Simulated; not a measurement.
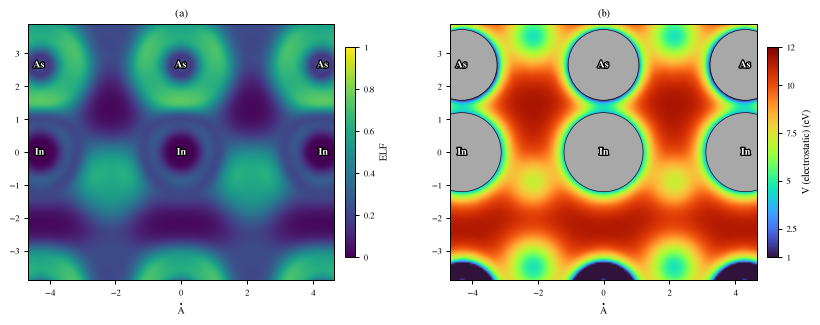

The picture shows: InAs. (a) ELF; (b) electrostatic potential energy of an electron on the (010) plane of the conventional cell. Grey discs cover the atomic cores in the potential map.

Space group P6₃mc; a structure from a database of computed crystals, not necessarily the ambient phase.

Method: the program Kohn-Sham DFT of a periodic cell, PBE, built-in PAW.

```
In As
1.0
     4.31140    0.00000    0.00000
    -2.15570    3.73378    0.00000
     0.00000    0.00000    7.08879
In As
2 2
Direct
  0.33333 0.66667 0.00059
  0.66667 0.33333 0.50059
  0.33333 0.66667 0.37491
  0.66667 0.33333 0.87491
```

> Interpret the plot.

Atoms in the plane: In and As.
In–As (2.65 Å): the ELF peaks at about 0.75 between the atoms.
Outside the cores the potential energy rises away from the atoms and is highest about 2.5 Å from the nearest atoms; its zero is arbitrary.

Run time: the PBE single point behind this (4 atoms in its input) needed 7.2 s of wall time on 2 threads of Arm Neoverse V1, with a peak memory of 0.38 GiB. The host was shared, so the time is rough. The program was a development build.
